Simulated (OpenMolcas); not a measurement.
Single-point calculation of BCl2 (charge +1) (part 1 of 2)

The run: single-point calculation of BCl2, charge +1. Method and program: BHLYP/def2-TZVP, RKS (OpenMolcas 26.06).

The geometry is that of the parent species in another charge or spin state. The geometry comes from this level: PBE0-D4/def2-TZVP.

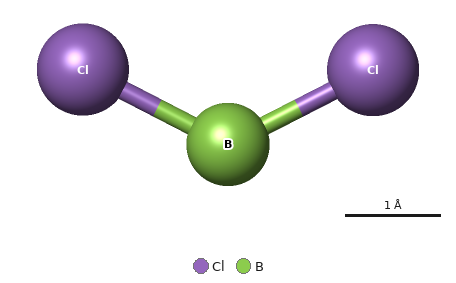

*The input geometry (ball-and-stick view, seen on its broad side).*

Bond lengths as drawn: B–Cl 1.72 Å.

## Key numbers

| quantity | value |
| --- | --- |
| outcome | converged |
| total energy | −944.947688 hartree |
| basis functions | 105 |
| HOMO | −17.48 eV |
| LUMO | −10.05 eV |
| hardware | 1 thread of Intel Xeon (Sapphire Rapids), 64 GiB of memory available, shared host |
| wall time | 27 s |
| peak memory | 0.6 GiB |

## The input
```
&gateway
 baslib
 $CurrDir
 coord
 struct.xyz
 basis
 def2-TZVP
 group
 NoSym

&seward
 gridinput
 Grid=UltraFine
 End of Grid

&scf
 charge
 1
 ksdft
 HYB_GGA_XC_BHANDHLYP
 thresholds
 1e-10 1e-07 1e-07 1e-05
 prorbitals
 1 2
```

## File struct.xyz
```
3

Cl     0.371500    -1.525600     0.030000
B     -0.463900    -0.050300    -0.256900
Cl     0.081500     1.511100     0.213700
```

Launch command:
```bash
export MOLCAS_MEM=1860
pymolcas calc.inp > calc.log
```

## Output
```
--- Start Module: gateway ---

                                              &GATEWAY

                       available to each process: 1.9 GB of memory, 1 thread

 Basis Set     1 Label: CL.DEF2-TZVP
 Basis set is read from library:.
 basistype.tbl is not found

 Basis Set     2 Label: B.DEF2-TZVP
 Basis set is read from library:.
 basistype.tbl is not found

 Basis Set     3 Label: CL.DEF2-TZVP
 Basis set is read from library:.
 basistype.tbl is not found

++    Symmetry information:
      ---------------------

                    Character Table for C1

                             E
                    a        1  x, y, xy, Rz, z, xz, Ry, yz, Rx, I
--

++    Basis set information:
      ----------------------

      Basis set label: CL.DEF2-TZVP.........

      Electronic valence basis set:
      ------------------
      Associated Effective Charge  17.000000 au
      Associated Actual Charge     17.000000 au
      Nuclear Model: Point charge

      Shell  nPrim  nBasis  Cartesian Spherical Contaminant
         s      14       5        X
         p       9       5        X
         d       3       2                 X
         f       1       1                 X

      Basis set label: B.DEF2-TZVP.........

      Electronic valence basis set:
      ------------------
      Associated Effective Charge   5.000000 au
      Associated Actual Charge      5.000000 au
      Nuclear Model: Point charge

      Shell  nPrim  nBasis  Cartesian Spherical Contaminant
         s      11       5        X
         p       6       3        X
         d       2       2                 X
         f       1       1                 X

      Basis set label: CL.DEF2-TZVP.........

      Electronic valence basis set:
      ------------------
      Associated Effective Charge  17.000000 au
      Associated Actual Charge     17.000000 au
      Nuclear Model: Point charge

      Shell  nPrim  nBasis  Cartesian Spherical Contaminant
         s      14       5        X
         p       9       5        X
         d       3       2                 X
         f       1       1                 X
--

++    Molecular structure info:
      -------------------------

                    ************************************************
                    **** Cartesian Coordinates / bohr, angstrom ****
                    ************************************************

     Center  Label                x              y              z                     x              y              z
        1      CL1              0.702033      -2.882966       0.056692              0.371500      -1.525600       0.030000
        2      B2              -0.876644      -0.095053      -0.485471             -0.463900      -0.050300      -0.256900
        3      CL3              0.154013       2.855565       0.403834              0.081500       1.511100       0.213700

                    ***************************************
                    *    InterNuclear Distances / bohr    *
                    ***************************************

               1 CL1           2 B2            3 CL3
    1 CL1      0.000000
    2 B2       3.249403        0.000000
    3 CL3      5.775082        3.249502        0.000000

                    *******************************************
                    *    InterNuclear Distances / angstrom    *
                    *******************************************

               1 CL1           2 B2            3 CL3
    1 CL1      0.000000
    2 B2       1.719510        0.000000
    3 CL3      3.056042        1.719563        0.000000
--

            Nuclear Potential Energy            102.35907844 au

--- Stop Module: gateway /rc=_RC_ALL_IS_WELL_ ---

--- Start Module: seward ---

                                              &SEWARD

                       available to each process: 1.9 GB of memory, 1 thread

               SEWARD will generate:
                  Multipole Moment integrals up to order  2
                  Kinetic Energy integrals
                  Nuclear Attraction integrals (point charge)
                  One-Electron Hamiltonian integrals
                  Velocity integrals
                  Orbital angular momentum around (  0.2506  -0.0248   0.1329 )
                  Velocity quadrupole around (  0.2506  -0.0248   0.1329 )
                  Two-Electron Repulsion integrals

                   Integrals are discarded if absolute value <: 1.00E-14
                   Integral cutoff threshold is set to       <: 1.00E-16

            Nuclear Potential Energy            102.35907844 au

      Basis set specifications :
      Symmetry species         a
      Basis functions          105

--- Stop Module: seward /rc=_RC_ALL_IS_WELL_ ---
--- Module seward spent 3 seconds ---

--- Start Module: scf ---

                                                &SCF

                       available to each process: 1.9 GB of memory, 1 thread

 ###############################################################################
 ###     Minimized-density-differences option turned off!                    ###
 ###############################################################################
++    Input section:
      --------------

      Header of the integral files:

      Cartesian coordinates in angstrom:
      -----------------------------------------------------
      No.  Label        X            Y            Z
      -----------------------------------------------------
       1   CL1        0.37150000  -1.52560000   0.03000000
       2   B2        -0.46390000  -0.05030000  -0.25690000
       3   CL3        0.08150000   1.51110000   0.21370000
      -----------------------------------------------------
      Nuclear repulsion energy =  102.35907844
--

++    Orbital specifications:
      -----------------------

      Symmetry species               1
                                     a
      Frozen orbitals                0
      Aufbau                        19
      Start temperature = 0.500
      End temperature   = 0.010
      Temperature Factor= 0.460
      Deleted orbitals               0
      Total number of orbitals     105
      Number of basis functions    105
--

      Molecular charge                           1.000

      Numerical integration parameters
      --------------------------------
      Radial quadrature type:                         MHL
      Size of radial grid:                            99
      Lebedev angular grid:                           41
      Angular grid pruned with the crowding factor:  1.00E+10
                                 and fading factor:  1.00E+01
      Screening threshold for integral computation:   1.00E-11
      Radial quadrature accuracy:                     1.00E-25
      Maximum batch size:                             128
      AO values are stored on disk
      The same grid will be used for all iterations.

      DFT functional specifications
      -----------------------------
      Using Libxc version: 6.2.2
      Please cite the following reference:
      S. Lehtola, C. Steigemann, M. J.T. Oliveira, and M. A.L. Marques.,  SoftwareX 7, 1–5 (2018) doi:10.1016/j.softx.2017.11.002

      * BHandHLYP
        - Defined through Gaussian implementation. doi:

++    Optimization specifications:
      ----------------------------

      SCF Algorithm: Conventional
      D(i)-D(i-1) density differences are used
      Number of density matrices in core                 5
      Maximum number of NDDO SCF iterations            400
      Maximum number of HF SCF iterations              400
      Threshold for SCF energy change             1.00E-10
      Threshold for density matrix                1.00E-07
      Threshold for Fock matrix                   1.00E-07
      Threshold for linear dependence             1.00E-09
      Threshold at which DIIS is turned on        1.50E-01
      Maximum depth in the DIIS procedure                5
      Maximum depth in the BFGS Hessian update          30
      Threshold at which QNR/C2DIIS is turned on  7.50E-02
      Threshold for Norm(delta) (QNR/C2DIIS)      1.00E-05
      All orbitals punched on: SCFORB
--

      Input vectors read from INPORB
      Orbital file label: *Guess orbitals

++ Convergence information
                                   [...]      iterations: Energy and convergence statistics

Iter     Tot. [...]      One-elec.       Two-elec.     Energy      Max Dij or  Max Fij      DNorm      TNorm      AccCon     Time
         Energy          Energy          Energy        Change      Delta Norm                                                in Sec.
   1  -942.127807476 -1517.455251376   472.968365462   0.00E+00    1.42E-01*   2.35E+00*    8.36E+00   2.25E+02   None         1.
   2  -941.942311971 -1522.025181168   477.723790759   1.85E-01*   1.10E-01*   1.12E-01*    9.13E+00   2.26E+02   EDIIS        1.
   3  -944.335400346 -1530.090551539   483.396072756  -2.39E+00*   3.63E-01*   1.16E-01*    4.24E+00   2.28E+02   EDIIS        1.
   4  -944.676809337 -1523.898208036   476.862320262  -3.41E-01*   3.91E-01*   1.21E-01*    1.58E+00   2.26E+02   EDIIS        1.
   5  -944.741588179 -1531.767617498   484.666950882  -6.48E-02*   1.92E-01*   1.17E-01*    1.26E+00   2.28E+02   EDIIS        1.
   6  -944.929583185 -1526.763350551   479.474688929  -1.88E-01*   1.95E-01*   5.94E-02*    5.97E-01   2.27E+02   EDIIS        1.
   7  -944.918916157 -1528.762120386   481.484125792   1.07E-02*   2.40E-02*   2.86E-02*    5.03E-01   2.27E+02   EDIIS        1.
   8  -944.947351831 -1527.747041437   480.440611168  -2.84E-02*   2.60E-02*   7.85E-03*    6.94E-02   2.27E+02   EDIIS        1.
   9  -944.947114579 -1527.499335059   480.193142043   2.37E-04*   3.07E-03*   3.94E-03*    6.87E-02   2.27E+02   EDIIS        1.

       Fermi aufbau procedure completed!
      nOcc=   19

  10  -944.947680952 -1527.639322937   480.332563548  -5.66E-04*   8.36E-04*   5.57E-04*    9.97E-03   2.27E+02   c2DIIS       1.
  11  -944.947688213 -1527.646565864   480.339799214  -7.26E-06*   3.18E-04*   6.18E-05*    2.40E-03   2.27E+02   QNRc2DIIS    1.
  12  -944.947688331 -1527.652663851   480.345897083  -1.18E-07*   1.26E-04*   3.30E-05*    9.88E-04   2.27E+02   QNRc2DIIS    1.
  13  -944.947688360 -1527.650618431   480.343851633  -2.95E-08*   2.41E-05*   4.04E-06*    3.73E-04   2.27E+02   QNRc2DIIS    1.
  14  -944.947688361 -1527.650358471   480.343591673  -4.71E-10*   6.87E-06    2.68E-06*    7.63E-05   2.27E+02   QNRc2DIIS    1.
  15  -944.947688361 -1527.650472589   480.343705791  -9.16E-11    2.26E-06    7.03E-07*    2.00E-05   2.27E+02   QNRc2DIIS    1.
  16  -944.947688361 -1527.650453896   480.343687097  -6.37E-12    7.90E-07    3.36E-07*    6.18E-06   2.27E+02   QNRc2DIIS    1.
  17  -944.947688361 -1527.650456017   480.343689219  -1.36E-12    1.78E-07    4.15E-08     2.04E-06   2.27E+02   QNRc2DIIS    1.

       Convergence after  17 Iterations
--
```
